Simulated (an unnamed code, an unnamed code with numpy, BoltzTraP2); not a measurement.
# TlCl: polar coupling, polarons and model mobilities

Aim: how strongly do carriers in TlCl couple to the lattice, and what mobility can be expected? The cell was relaxed beforehand at this level; its volume lies 10.9 % under that of the starting entry.

Method: DFT LDA, scalar-relativistic, plane waves, PAW, in the unnamed code.

**1. Set-up**

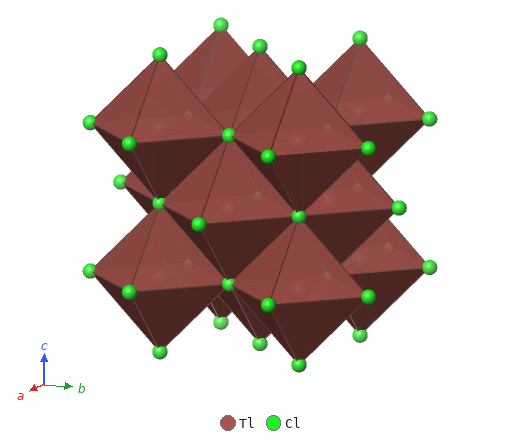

The starting structure, seen slightly off an axis (thallium brown, chlorine green). This picture shows the conventional cell, with its axes. Some periodic images of atoms are drawn too.

**2. Tight relaxation**

The runs that follow take small differences, which need a base closer to rest than an ordinary relaxation gives.

Contents of input.yaml:

```yaml
crystal:
  lattice:
    - [0.0, 3.0984315778, 3.0984315778]
    - [3.0984315778, 0.0, 3.0984315778]
    - [3.0984315778, 3.0984315778, 0.0]
  atoms:
    - { symbol: Tl, position: [0.0, 0.0, 0.0] }
    - { symbol: Cl, position: [0.5, 0.5, 0.5] }
kpoints:
  mp_grid: { grid: [8, 8, 8] }
hamiltonian:
  xc: lda
scf:
  occupations: { method: fixed }
output:
  forces: true
  stress: true
  eigenvalues: true
relax:
  adjacent_minimum: "off"
  f_tol: 0.001
  max_steps: 60
  cell: { stress_tol: 0.01 }
```

On the command line:

```
$ dft run input.yaml --threads 2 --pin off --max-ram 5120MiB --backend cpu --events-out ev --progress --plain --runs-dir out
```

Numbers of over 12 decimals in the logs are rounded to 6 here.

Output:

```text
Engine: dft, aarch64-unknown-linux-gnu
Pseudopotentials: kind: paw
Pseudopotential: Tl, paw, valence charge 13, recommended cutoff 420 eV (normal), Tl.paw
Pseudopotential: Cl, paw, valence charge 7, recommended cutoff 420 eV (normal), Cl.paw
Functional definition: SPW92
  exchange = slater_x
  correlation = pw_c
Crystal: 2 atoms, lattice volume = 59.492 Å³
Basis set: ecut = 420 eV, 1211 PW (Γ)
[...]
--- Relaxed structure (1 steps of the walk, 1 accepted, 1 SCFs on fresh bases) ---
  F+E_penalty+E_count = -12192.40450321 eV   max|allowed force component| = 2.925e-30 eV/Å   (the final SCF, on the basis selected at the relaxed cell)
  cell:  # Å, volume = 59.4916 Å³
    - [0.0, 3.0984315778, 3.0984315778]
    - [3.0984315778, 0.0, 3.0984315778]
    - [3.0984315778, 3.0984315778, 0.0]
  atoms:
    - { symbol: Tl, position: [0.0, 0.0, 0.0] }
    - { symbol: Cl, position: [0.5, 0.5, 0.5] }
[key lines of the parts left out:]
SCF converged after 5 iterations
Free energy (F): -12192.404503 eV
Fermi energy:    4.920944 eV
P = ⅓ Tr σ = -0.0023 GPa (-0.023 kbar)
```

Elapsed: 1.6 s, on 2 threads of Arm Neoverse V1, shared host; peak memory 0.31 GiB.

Little changed from the start: no atom moved by 0.005 Å and no cell edge by 0.1 %.

Numbers from this step:

```
free energy                         : -12192.4045 eV
pressure                            : -0.002286 GPa
energy per atom                     : -6096.2023 eV
volume per atom                     : 29.75 Å³
VBM k                               : 0, 0, -0.5
CBM k                               : 0, 0, -0.5
gap on the ground-state mesh        : 1.725 eV
direct gap on the ground-state mesh : 1.725 eV
```

**3. Curvature at the band edges**

Central differences along 13 directions give the curvature at each extremum. Two step lengths are used, which the caption names.

input.yaml, the sections that differ from step 2:

```yaml
scf:
  occupations: { method: gaussian, width: 0.01 }
  n_extra_bands: 8
output:
  eigenvalues: true
  eigenstates:
    kpoints:
      - [0.0, 0.0, -0.5]
      - [0.0, 0.003945046, -0.496054954]
      - [0.003945046, 0.0, -0.496054954]
      - [0.003945046, 0.003945046, -0.5]
      - [0.002789569, 0.002789569, -0.494420863]
      - [-0.002789569, 0.002789569, -0.5]
      - [0.002789569, 0.005579137, -0.497210431]
      - [-0.002789569, 0.0, -0.497210431]
      [... 98 more points cut here ...]
checkpoint:
  read: start.run
  write: ck
  compress: false
  write_wavefunctions: false
  write_every: 100000
# crystal, kpoints, hamiltonian: as in step 2
# relax: removed
```

Output:

```text
[...]
Crystal: 2 atoms, lattice volume = 59.492 Å³
Basis set: ecut = 420 eV, 1211 PW (Γ)
Bands: 18, of which v1, the nominal top of the filled ones, is band 10 counted from 1 (9 counted from 0)
Symmetry: 48 space group operations
[...]
k-points: 29 of 512
[...]
--- Band table (eV; the first three rows and the last of 29) ---
  k-point 0: bands = [... 6 lower, 0.4608, 2.4622, 2.4622, 2.4622, 11.9017, 11.9017, 11.9017, 13.3331, ... 4 higher]
  k-point 1: bands = [... 6 lower, 0.1372, 2.4970, 2.4970, 2.8673, 10.5068, 11.2364, 11.2364, 13.2145, ... 4 higher]
  k-point 2: bands = [... 6 lower, -0.4081, 2.5850, 2.5850, 3.6576, 8.7069, 10.2292, 10.2292, 13.1639, ... 4 higher]
  k-point 28: bands = [... 6 lower, 0.1174, 1.3963, 1.3963, 3.7256, 8.9452, 9.6891, 9.6891, 14.4535, ... 4 higher]
[key lines of the parts left out:]
SCF converged after 3 iterations
Free energy (F): -12192.404503 eV
Fermi energy:    5.783608 eV
```

Wall time 2.4 s (2 threads); peak memory 0.3 GiB.

This step gave:

```
gap                             : 1.725 eV
least direct gap at the extrema : 1.725 eV
```

Principal masses from central differences at 0.008 and 0.03 1/Å; none where several bands meet, where no mass tensor could be fitted or where the gap at the point is too small for a parabola. Band extrema:

```csv
band,point,k1,k2,k3,valleys in the zone,degeneracy,E - E_VBM (eV),direct gap there (eV),m1 (m_e),m2 (m_e),m3 (m_e),DOS mass of one valley (m_e),conductivity mass (m_e),non-parabolicity (1/eV)
conduction,L,0,0,-0.5,4,1,1.725,1.725,0.227,0.334,0.334,0.294,0.289,-
valence,L,0,0,-0.5,4,1,0,1.725,0.301,0.372,0.372,0.346,0.345,-
```

The refined gap is 1.725 eV, within a few meV of the value on the ground-state mesh. Spin–orbit coupling is left out, and with these heavy atoms it can move the edges and change the masses.

**4. Deformation potentials**

Levels of different cells share no zero. Differences between bands need none; single edges are taken against the potential at the nuclei.

This step: DFT LDA, scalar-relativistic, plane waves, PAW (unnamed code with numpy post-processing).

This step gave:

```yaml
bulk_modulus: 29.4 GPa
conduction_volume_potential: -0.004 eV, from the electrostatic potential at the nuclei
valence_volume_potential: -4.343 eV, from the electrostatic potential at the nuclei
c11: 66.3 GPa
c12: 11 GPa
c44: 2.7 GPa
u_of_the_l_valleys: 3.917 eV, Herring-Vogt Xi_u of that conduction valley
volume_deformation_potential_of_the_gap: 4.338 eV, dE_gap/dlnV
pressure_coefficient_of_the_gap: -147.4 meV/GPa
```

Central differences at +-0.005; hydro per unit volume strain; trig: xy = yz = xz; mean over a degenerate set; potential at the nuclei: smooth potential under a Gaussian of 0.2 Å, mean over atoms; neither reference gives absolute potentials. Deformation, by row:

```csv
strain,band,point,kx (Å⁻¹),ky (Å⁻¹),kz (Å⁻¹),"dE/d(strain), from the electrostatic potential at the nuclei (eV)",the same from the deepest semicore band (eV),lowest branch less the mean (eV),highest branch less the mean (eV)
hydro,conduction,L,-0.507,0.507,-0.507,-0.004,-,-,-
hydro,valence,L,-0.507,0.507,-0.507,-4.343,-,-,-
zz,conduction,L,-0.507,0.507,-0.507,-0.004,-,-,-
zz,valence,L,-0.507,0.507,-0.507,-4.344,-,-,-
trig,conduction,L,-0.507,0.507,-0.507,-2.615,-,-,-
trig,conduction,L,-0.507,-0.507,-0.507,7.83,-,-,-
trig,valence,L,-0.507,0.507,-0.507,-1.435,-,-,-
trig,valence,L,-0.507,-0.507,-0.507,4.301,-,-,-
```

One per cent more volume, by uniform scaling, moves the gap of 1.73 eV by +43 meV.

**5. Zone-centre phonons and dielectric response**

Polar scattering is set by the two dielectric constants and the longitudinal optical modes, which linear response at the zone centre gives.

This step: DFT LDA, scalar-relativistic, plane waves, PAW (unnamed code).

input.yaml, the sections that differ from step 3:

```yaml
scf:
  occupations: { method: fixed }
output:
  eigenvalues: true
phonons:
  method: dfpt
  dielectric: true
  rigid_motions: translations
# crystal, kpoints, hamiltonian: as in step 3
# checkpoint: removed
```

Output:

```text
[...]
Crystal: 2 atoms, lattice volume = 59.492 Å³
Basis set: ecut = 420 eV, 1211 PW (Γ), exchange–correlation on 60×60×60 points (8 copies of the dense FFT grid, shifted against one another)
Bands: 14, of which v1, the nominal top of the filled ones, is band 10 counted from 1 (9 counted from 0)
Symmetry: 48 space group operations
k-points: 59 of 512 (irreducible under 8 space group operations, time reversal used)
[...]
optical modes at Γ + LO–TO along q̂ = [1.0000, 0.0000, 0.0000]:
      ω (cm⁻¹)  modes    IR ((D/Å)²/amu)
[...]
optical modes at Γ + LO–TO along q̂ = [0.0000, 1.0000, 0.0000]:
      ω (cm⁻¹)  modes    IR ((D/Å)²/amu)
         89.37      2             5.6758
        166.37      1             2.8379
  optical modes at Γ + LO–TO along q̂ = [0.0000, 0.0000, 1.0000]:
      ω (cm⁻¹)  modes    IR ((D/Å)²/amu)
         89.37      2             5.6758
        166.37      1             2.8379
[key lines of the parts left out:]
SCF converged after 7 iterations
Free energy (F): -12192.404504 eV
Fermi energy:    4.920943 eV
```

It took 24 s on 2 threads; peak memory 0.5 GiB.

Numbers from this step:

| Property | Result |
| --- | --- |
| Γ frequencies | 0, 0, 0, 89.37, 89.37, 89.37 cm⁻¹ (negative: imaginary), no LO-TO term |
| point group | m-3m |

ε∞:

```
5.17 0.00 0.00
0.00 5.17 0.00
0.00 0.00 5.17
```

ε₀ (ions relaxed, fixed cell):

```
17.91  0.00  0.00
 0.00 17.91  0.00
 0.00  0.00 17.91
```

Born charge (rows field, columns displacement) (e), principal values of the symmetric part by kind of site:

```csv
atom,atoms with these values,low,middle,high,mean
Tl1,1,1.93,1.93,1.93,1.93
Cl2,1,-1.93,-1.93,-1.93,-1.93
```

In full for Cl2:

```
-1.93  0.00  0.00
 0.00 -1.93  0.00
 0.00  0.00 -1.93
```

Transverse modes. Infrared lines, with heights relative to the strongest:

```csv
position (cm⁻¹),label,"IR intensity ((D/A)^2/amu), degenerate modes summed, relative"
89,T1u,100
```

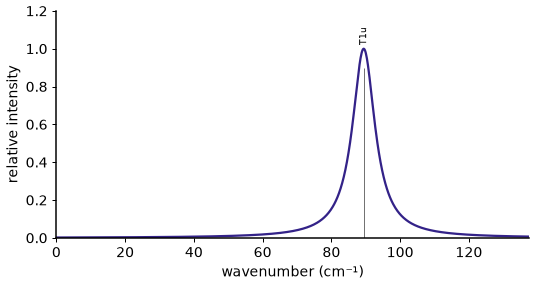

The infrared spectrum, broadened with Lorentzians of width 8 cm⁻¹; bars mark the lines.

No LO-TO term; unit eigenvectors of the mass-weighted matrix. The modes at Γ (shares of kinetic energy by element, %):

```csv
mode,frequency (cm⁻¹),symmetry,Tl %,Cl %
1,0.0,T1u,85,15
2,0.0,T1u,85,15
3,0.0,T1u,85,15
4,89.4,T1u,15,85
5,89.4,T1u,15,85
6,89.4,T1u,15,85
```

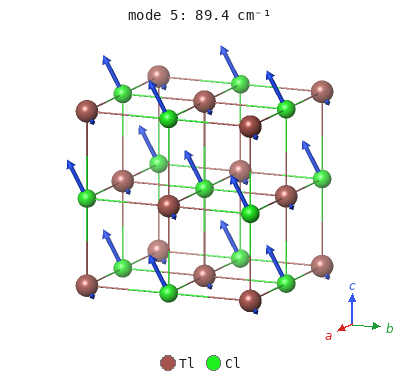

Displacement patterns of mode 5 at Γ; arrows are exaggerated. Some periodic images of atoms are drawn too.

The ions raise the dielectric constant from 5.17 to 17.9, as means over the axes. At Γ itself the modes leave out the LO-TO term; with it the longitudinal polar modes lie above their transverse partners.

**6. Polaron and mobility models**

The masses and dielectric data now enter closed formulas: Feynman's polaron for polar coupling.

This step: DFT LDA, scalar-relativistic, plane waves, PAW (unnamed code with numpy post-processing).

This step gave:

| Item | Value |
| --- | --- |
| electron hydrogenic level | 12.2 meV, effective-mass donor or acceptor, conductivity mass and static constant |
| electron bohr radius | 32.8 Å |
| hole hydrogenic level | 14.6 meV, effective-mass donor or acceptor, conductivity mass and static constant |
| hole bohr radius | 27.5 Å |
| Fröhlich estimate of the gap shift | -82.4 meV, zero-point, weak-coupling estimate |
| Wannier exciton binding | 80, 6.66 meV, with eps_inf and with eps_static |

Isotropic Froehlich model, one effective LO mode; binding, v, w, mass and radius near 0 K, while the mobility takes v and w at 300 K. Polarons, by row:

```csv
carrier,Froehlich alpha,alpha hw (meV),Feynman binding energy (meV),v,w,model mass v²/w² (band masses),radius (Å),Hellwarth mobility at 300 K (cm²/Vs)
electron,1.92,39.5,40.8,3.19,2.68,1.41,45.1,51.5
hole,2.08,42.9,44.4,3.21,2.66,1.46,39.7,38.6
```

Polar modes alone. The electron mobility, Hellwarth polaron by temperature:

```csv
temperature (K),"electron mobility, Hellwarth polaron (cm²/Vs)"
100,165
150,92.1
200,69.3
300,51.5
400,43.6
500,38.9
700,33.1
```

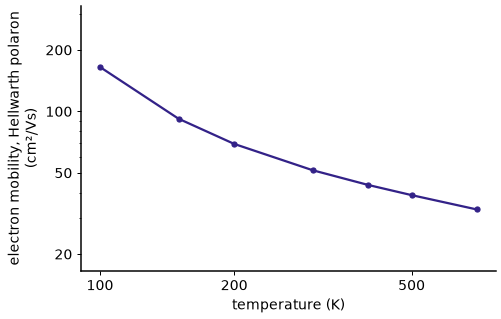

Electron mobility, Hellwarth polaron against temperature.

Polar modes alone. Hole mobility, Hellwarth polaron against temperature:

```csv
temperature (K),"hole mobility, Hellwarth polaron (cm²/Vs)"
100,122
150,68.3
200,51.6
300,38.6
400,32.8
500,29.3
700,25
```

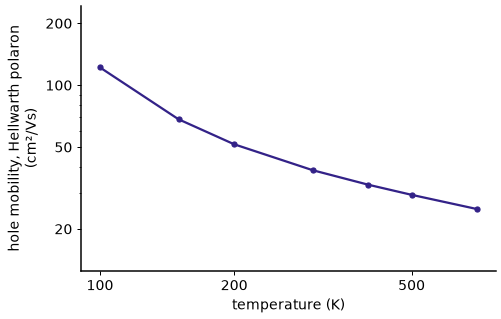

Hole mobility, Hellwarth polaron, plotted against temperature.

Formulas: α = (e²/4πε₀ħ)(1/ε∞ − 1/ε₀)√(m/2ħω) with the density-of-states mass of one valley; Feynman's variational v and w at temperature (Ōsaka), with Hellwarth's mobility on the conductivity mass; acoustic rate ∝ D² kT g(E)/C; Brooks–Herring impurities; elastic rates added at each energy, and the polar term solved with its in-scattering on Rode's ladder of energies E ± ħω; hydrogenic level 13.6 eV · m/ε₀² on the conductivity mass.

The models took:

| Item | Value |
| --- | --- |
| masses from | DFT LDA, scalar-relativistic, plane waves, PAW  |
| coupling from | DFT LDA, scalar-relativistic, plane waves, PAW  |
| ε∞ | 5.167  |
| ε static | 17.91  |
| LO energy | 20.63 meV, effective (Hellwarth-Biaggio B) |
| longitudinal modulus | 46.4 GPa |
| potential reference | electrostatic potential at the nuclei  |
| electron DOS mass | 0.294 m_e, one valley and band |
| electron conductivity mass | 0.289 m_e |
| electron valleys or bands | 4  |
| hole DOS mass | 0.346 m_e, one valley and band |
| hole conductivity mass | 0.345 m_e |
| hole valleys or bands | 4  |

**7. Summary of results**

```
electron polaron                   : α = 1.92, binding 40.8 meV, Hellwarth mobility (polar modes) 51.5 cm²/Vs at 300 K
hole polaron                       : α = 2.08, binding 44.4 meV, Hellwarth mobility (polar modes) 38.6 cm²/Vs at 300 K
electron hydrogenic level          : 12.2 meV, effective-mass donor or acceptor, conductivity mass and static constant
electron bohr radius               : 32.8 Å
hole hydrogenic level              : 14.6 meV, effective-mass donor or acceptor, conductivity mass and static constant
hole bohr radius                   : 27.5 Å
Fröhlich estimate of the gap shift : -82.4 meV, zero-point, weak-coupling estimate
Wannier exciton binding            : 80, 6.66 meV, with eps_inf and with eps_static
```

In words: Both carriers couple with intermediate strength, and form large polarons of raised mass. No relaxation-time mobility is given for the electron: the acoustic potential that the model takes is near zero in the volume part and holds no shear part. No relaxation-time mobility is given for the hole: the model takes no shear part into its acoustic potential for this edge. The continuum model cannot tell whether a carrier traps itself on a few atoms, as holes do in many halides and oxides. These are closed-form models on parabolic, isotropic bands, good for trends. They leave out intervalley, optical deformation and piezoelectric scattering, so where polar coupling is weak the mobilities can be several times too high, for holes up to ten times. Semilocal functionals usually give gaps that are too small, and light masses that are too light along with them. Spin–orbit coupling is left out, which can shift and split bands of the heavier elements.

[Launcher and loader lines and one remark on files are left out of these logs.]

[Logs are printed without paths, hosts, clocks, repeated set-up lines and the standing remarks that a program may print on its own settings, such as how far it seeks lower states.]

[Hosts, paths, dates, database ids (printed as entryN), source tags and the programs' standing remarks are cut or masked in the printed files.]
